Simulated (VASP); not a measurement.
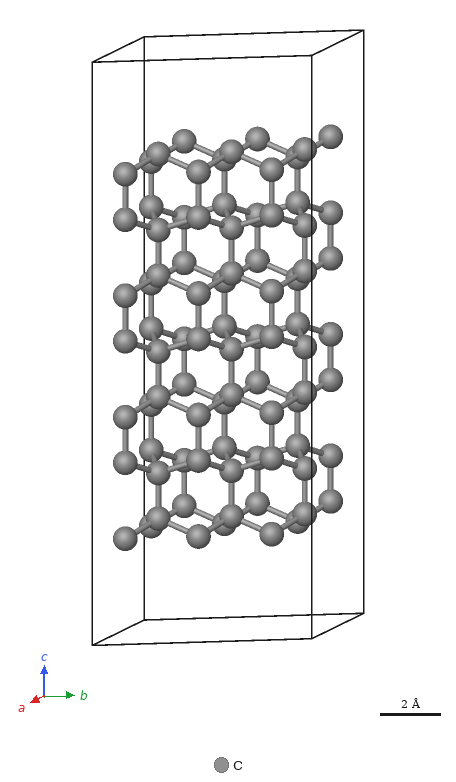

Fig. 1: The structure as given in the input (ball-and-stick view of the 2 × 3 repeat of the cell, with the vacuum cut short, seen slightly off an axis).

Single-point calculation, with input and output: C (part 1 of 2)

C (slab, 14 atoms in the cell), computed with Kohn-Sham DFT of a periodic cell, PBE, VASP PAW PBE potentials, recommended, no spin polarisation (VASP 6.6.1).

The structure derives from an entry of the Crystallography Open Database. It belongs to a series of runs on one base structure; here: (0 0 1) slab cut from the bulk.

INCAR
```
  PREC = Accurate
  ENCUT = 520
  EDIFF = 1E-7
  ISMEAR = 0
  SIGMA = 0.05
  LREAL = False
  LASPH = True
  NELM = 100
  ALGO = Fast
  ISIF = 2
  LWAVE = False
  LCHARG = False
  LDIPOL = True
  IDIPOL = 3
  DIPOL = 0.5 0.5 0.500
  GGA = PE
  NBANDS = 41
```

KPOINTS
```
regular mesh
0
Gamma
  12 12 1
```

POSCAR
```
C
1.0
    2.5115635428      0.0000000000      0.0000000000
   -1.2557817714      2.1750778313      0.0000000000
    0.0000000000      0.0000000000     28.0655530358
C
14
Direct
    0.6666666667      0.3333333333      0.2672315058
    0.3333333333      0.6666666667      0.2859192770
    0.3333333333      0.6666666667      0.3417063754
    0.6666666667      0.3333333333      0.3603941465
    0.6666666667      0.3333333333      0.4161812449
    0.3333333333      0.6666666667      0.4348690160
    0.3333333333      0.6666666667      0.4906561144
    0.6666666667      0.3333333333      0.5093438856
    0.6666666667      0.3333333333      0.5651309840
    0.3333333333      0.6666666667      0.5838187551
    0.3333333333      0.6666666667      0.6396058535
    0.6666666667      0.3333333333      0.6582936246
    0.6666666667      0.3333333333      0.7140807230
    0.3333333333      0.6666666667      0.7327684942
```

Hardware: 1 thread of Intel Xeon @ 2.50GHz (Skylake/Cascade Lake), 128 GiB of memory available, shared host.

Launched with:
```bash
cat potpaw_PBE.64/C/POTCAR > POTCAR
mpirun -np 1 vasp_std > vasp.out
```

OSZICAR
```
N       E                     dE             d eps       ncg     rms          rms(c)
DAV:   1     0.304278474000E+03    0.30428E+03   -0.28038E+04  1574   0.124E+03
DAV:   2    -0.985472110637E+02   -0.40283E+03   -0.38901E+03  2059   0.283E+02
DAV:   3    -0.125474639959E+03   -0.26927E+02   -0.26505E+02  1912   0.723E+01
DAV:   4    -0.126245226670E+03   -0.77059E+00   -0.76497E+00  2332   0.129E+01
DAV:   5    -0.126264247972E+03   -0.19021E-01   -0.19005E-01  2204   0.192E+00    0.142E+01
RMM:   6    -0.122981615627E+03    0.32826E+01   -0.21775E+00  1667   0.640E+00    0.836E+00
RMM:   7    -0.121883953650E+03    0.10977E+01   -0.38843E+00  1862   0.886E+00    0.175E+00
RMM:   8    -0.121896995019E+03   -0.13041E-01   -0.24914E-01  1942   0.276E+00    0.826E-01
RMM:   9    -0.121894472420E+03    0.25226E-02   -0.37271E-02  2028   0.861E-01    0.165E-01
RMM:  10    -0.121895569157E+03   -0.10967E-02   -0.91720E-03  2234   0.424E-01    0.124E-01
RMM:  11    -0.121895883629E+03   -0.31447E-03   -0.14486E-03  2093   0.159E-01    0.328E-02
RMM:  12    -0.121896148747E+03   -0.26512E-03   -0.37939E-04  2229   0.762E-02    0.167E-02
RMM:  13    -0.121896381367E+03   -0.23262E-03   -0.15266E-04  1963   0.408E-02    0.249E-02
RMM:  14    -0.121896453438E+03   -0.72071E-04   -0.44732E-05  2127   0.194E-02    0.170E-02
RMM:  15    -0.121896486579E+03   -0.33141E-04   -0.63644E-05  2034   0.170E-02    0.463E-03
RMM:  16    -0.121896535330E+03   -0.48751E-04   -0.71209E-06  2098   0.755E-03    0.371E-03
RMM:  17    -0.121896646444E+03   -0.11111E-03   -0.13333E-05  2027   0.677E-03    0.334E-03
RMM:  18    -0.121896671314E+03   -0.24870E-04   -0.17314E-06  1748   0.331E-03    0.168E-03
RMM:  19    -0.121896690946E+03   -0.19633E-04   -0.20139E-06  1729   0.283E-03    0.732E-04
RMM:  20    -0.121896693400E+03   -0.24537E-05   -0.15077E-07  1458   0.114E-03    0.230E-04
RMM:  21    -0.121896694506E+03   -0.11053E-05   -0.88192E-08  1391   0.743E-04    0.113E-04
RMM:  22    -0.121896694757E+03   -0.25190E-06   -0.19978E-08  1015   0.431E-04    0.349E-05
RMM:  23    -0.121896694757E+03    0.75943E-10   -0.33748E-09   835   0.331E-04
   1 F= -.12189669E+03 E0= -.12188678E+03  d E =-.198243E-01
```

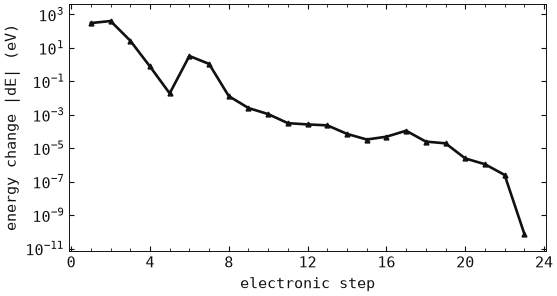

Fig. 2: Convergence of the self-consistent field: energy change |dE| against the electronic step. It takes 23 electronic steps. The density is held fixed in the first few steps, and dE rises again when its update begins.

Parts of OUTCAR
```
PREC = Accurate
   ENCUT = 520
   EDIFF = 1E-7
   ISMEAR = 0
   LREAL = False
   LASPH = True
   NELM = 100
   ISIF = 2
   GGA = PE

 ion  position               nearest neighbor table
   1  0.667  0.333  0.267-   2 1.54   2 1.54   2 1.54
   2  0.333  0.667  0.286-   1 1.54   1 1.54   1 1.54   3 1.57
   3  0.333  0.667  0.342-   4 1.54   4 1.54   4 1.54   2 1.57
   4  0.667  0.333  0.360-   3 1.54   3 1.54   3 1.54   5 1.57
   5  0.667  0.333  0.416-   6 1.54   6 1.54   6 1.54   4 1.57
   6  0.333  0.667  0.435-   5 1.54   5 1.54   5 1.54   7 1.57
   7  0.333  0.667  0.491-   8 1.54   8 1.54   8 1.54   6 1.57
   8  0.667  0.333  0.509-   7 1.54   7 1.54   7 1.54   9 1.57
   9  0.667  0.333  0.565-  10 1.54  10 1.54  10 1.54   8 1.57
  10  0.333  0.667  0.584-   9 1.54   9 1.54   9 1.54  11 1.57
  11  0.333  0.667  0.640-  12 1.54  12 1.54  12 1.54  10 1.57
  12  0.667  0.333  0.658-  11 1.54  11 1.54  11 1.54  13 1.57
  13  0.667  0.333  0.714-  14 1.54  14 1.54  14 1.54  12 1.57
  14  0.333  0.667  0.733-  13 1.54  13 1.54  13 1.54

  LATTYP: Found a hexagonal cell.
 ALAT       =     2.5115635428
 C/A-ratio  =    11.1745343319

  Lattice vectors:

 A1 = (   2.5115635428,   0.0000000000,   0.0000000000)
 A2 = (  -1.2557817714,   2.1750778313,   0.0000000000)
 A3 = (   0.0000000000,   0.0000000000,  28.0655530358)

Analysis of symmetry for initial positions (statically):
=====================================================================
 Subroutine PRICEL returns:
 Original cell was already a primitive cell.

 Routine SETGRP: Setting up the symmetry group for a
 hexagonal supercell.

 Subroutine GETGRP returns: Found 12 space group operations
 (whereof 12 operations were pure point group operations)
 out of a pool of 24 trial point group operations.

The static configuration has the point symmetry D_3d.

Analysis of symmetry for dynamics (positions and initial velocities):
=====================================================================
 Subroutine PRICEL returns:
 Original cell was already a primitive cell.

 Routine SETGRP: Setting up the symmetry group for a
 hexagonal supercell.

 Subroutine GETGRP returns: Found 12 space group operations
 (whereof 12 operations were pure point group operations)
 out of a pool of 24 trial point group operations.

The dynamic configuration has the point symmetry D_3d.

 Subroutine INISYM returns: Found 12 space group operations
 (whereof 12 operations are pure point group operations),
 and found     1 'primitive' translations

----------------------------------------------------------------------------------------

                                     Primitive cell

  volume of cell :     153.3178

  direct lattice vectors                    reciprocal lattice vectors
     2.511563543  0.000000000  0.000000000     0.398158352  0.229876831  0.000000000
    -1.255781771  2.175077831  0.000000000     0.000000000  0.459753663  0.000000000
     0.000000000  0.000000000 28.065553036     0.000000000  0.000000000  0.035630867

  length of vectors
     2.511563543  2.511563543 28.065553036     0.459753663  0.459753663  0.035630867

  position of ions in fractional coordinates (direct lattice)
     0.666666667  0.333333333  0.267231506
     0.333333333  0.666666667  0.285919277
     0.333333333  0.666666667  0.341706375
     0.666666667  0.333333333  0.360394146
     0.666666667  0.333333333  0.416181245
     0.333333333  0.666666667  0.434869016
     0.333333333  0.666666667  0.490656114
     0.666666667  0.333333333  0.509343886
     0.666666667  0.333333333  0.565130984
     0.333333333  0.666666667  0.583818755
     0.333333333  0.666666667  0.639605854
     0.666666667  0.333333333  0.658293625
     0.666666667  0.333333333  0.714080723
     0.333333333  0.666666667  0.732768494

  ion indices of the primitive-cell ions
   primitive index   ion index
                 1           1
                 2           2
                 3           3
                 4           4
                 5           5
                 6           6
                 7           7
                 8           8
                 9           9
                10          10
                11          11
                12          12
                13          13
                14          14

----------------------------------------------------------------------------------------

 KPOINTS: regular mesh

Automatic generation of k-mesh.
 Grid dimensions read from file:
 generate k-points for:   12   12    1

 Generating k-lattice:

  Cartesian coordinates                     Fractional coordinates (reciprocal lattice)
     0.033179863  0.019156403  0.000000000     0.083333333  0.000000000  0.000000000
     0.000000000  0.038312805  0.000000000     0.000000000  0.083333333  0.000000000
     0.000000000  0.000000000  0.035630867     0.000000000  0.000000000  1.000000000

  Length of vectors
     0.038312805  0.038312805  0.035630867

  Shift w.r.t. Gamma in fractional coordinates (k-lattice)
     0.000000000  0.000000000  0.000000000

 Subroutine IBZKPT returns following result:
 ===========================================

 Found     19 irreducible k-points:

 Following reciprocal coordinates:
            Coordinates               Weight
  0.000000  0.000000  0.000000      1.000000
  0.083333 -0.000000  0.000000      6.000000
  0.166667  0.000000  0.000000      6.000000
  0.250000 -0.000000  0.000000      6.000000
  0.333333 -0.000000  0.000000      6.000000
  0.416667 -0.000000  0.000000      6.000000
  0.500000 -0.000000  0.000000      3.000000
  0.083333  0.083333  0.000000      6.000000
  0.166667  0.083333  0.000000     12.000000
  0.250000  0.083333  0.000000     12.000000
  0.333333  0.083333  0.000000     12.000000
  0.416667  0.083333  0.000000     12.000000
  0.166667  0.166667  0.000000      6.000000
  0.250000  0.166667  0.000000     12.000000
  0.333333  0.166667  0.000000     12.000000
  0.416667  0.166667  0.000000      6.000000
  0.250000  0.250000  0.000000      6.000000
  0.333333  0.250000  0.000000     12.000000
  0.333333  0.333333  0.000000      2.000000
   k-points           NKPTS =     19   k-points in BZ     NKDIM =     19   number of bands    NBANDS=     41
   number of dos      NEDOS =    301   number of ions     NIONS =     14
   total plane-waves  NPLWV =  84000
   dimension x,y,z NGX =    20 NGY =   20 NGZ =  210
   dimension x,y,z NGXF=    40 NGYF=   40 NGZF=  420
   ions per type =              14
   NGX,Y,Z   is equivalent  to a cutoff of  13.24, 13.24, 12.44 a.u.
   NGXF,Y,Z  is equivalent  to a cutoff of  26.48, 26.48, 24.88 a.u.
 SYSTEM =  unknown system
   PREC   = accura    normal or accurate (medium, high low for compatibility)
   ISTART =      0    job   : 0-new  1-cont  2-samecut
   ICHARG =      2    charge: 1-file 2-atom 10-const
   ISPIN  =      1    spin polarized calculation?
   LNONCOLLINEAR =      F non collinear calculations
   LSORBIT =      F    spin-orbit coupling
   LASPH  =      T    aspherical Exc in radial PAW
   ENCUT  =  520.0 eV  38.22 Ry    6.18 a.u.   4.67  4.67 52.18*2*pi/ulx,y,z
   NELM   =    100;   NELMIN=  2; NELMDL= -5     # of ELM steps
   EDIFF  = 0.1E-06   stopping-criterion for ELM
   LREAL  =      F    real-space projection
   EDIFFG = 0.1E-05   stopping-criterion for IOM
   NSW    =      0    number of steps for IOM
   IBRION =     -1    ionic relax: 0-MD 1-quasi-New 2-CG
   NFREE  =      0    steps in history (QN), initial steepest desc. (CG)
   ISIF   =      2    stress and relaxation
   ISYM   =      2    0-nonsym 1-usesym 2-fastsym
   POTIM  = 0.5000    time-step for ionic-motion
   TEBEG  =    0.0;   TEEND  =   0.0 temperature during run
   PSTRESS=    0.0 pullay stress
   NELECT =      56.0000    total number of electrons
   NUPDOWN=      -1.0000    fix difference up-down
   EMIN   =  10.00;   EMAX   =-10.00  energy-range for DOS
   EFERMI =   0.00;   METHOD = LEGACY
   ISMEAR =     0;   SIGMA  =   0.05  broadening in eV -4-tet -1-fermi 0-gaus
   EFERMI_NEDOS =   21; number of points for ismear=-14 and -15
   IALGO  =     68    algorithm
   IMIX   =      4    mixing-type and parameters
     AMIX     =   0.40;   BMIX     =  1.00
     AMIX_MAG =   1.60;   BMIX_MAG =  1.00
  volume/ion in A,a.u.               =      10.95        73.90
  Fermi-wavevector in a.u.,A,eV,Ry     =   1.170236  2.211425 18.632518  1.369451
  Thomas-Fermi vector in A             =   2.306697
   LORBIT       =      0    0 simple, 1 ext, 2 COOP (PROOUT), +10 PAW based schemes
   GGA     = PE    functional components
   LHFCALC =     F    Hartree Fock is set to
   AEXX    =    0.0000 exact exchange contribution
   IVDW    =     0    specifies the selected vdW correction
   LEPSILON=     F    determine dielectric tensor
   LRPA    =     F    only Hartree local field effects (RPA)
 non-spin polarized calculation
 RMM-DIIS sequential band-by-band and
 Gauss-broadening in eV      SIGMA  =   0.05
  energy-cutoff  :      520.00
  volume of cell :      153.32
 maximum number of plane-waves:      4161
 NGX is ok and might be reduce to    20
   NGX =  9   NGY =  9   NGZ =105

 number of electron      56.0000004 magnetization

 dipolmoment           0.000000      0.000000     -0.000000 electrons x Angstroem

 Free energy of the ion-electron system (eV)
  ---------------------------------------------------
  ext. energy  EPLUGINS =         0.00000000
  ---------------------------------------------------
  free energy    TOTEN  =      -121.89669476 eV

  energy without entropy =     -121.87687042  energy(sigma->0) =     -121.88678259

 E-fermi :   2.5714     XC(G=0):  -7.5372     alpha+bet : -9.1517

 val. band max:        2.5652029007   @ k =   0.3333   0.1667   0.0000
 cond. band min:       2.5733860540   @ k =   0.2500   0.1667   0.0000
 fundamental gap:      0.0081831533
 Fermi energy:         2.5714112722
```

The PBE single point behind this (14 atoms in its input) took 3.7 min of wall time on one MPI rank of Intel Xeon Platinum 8259CL (Skylake/Cascade Lake). The machine was shared with other jobs.
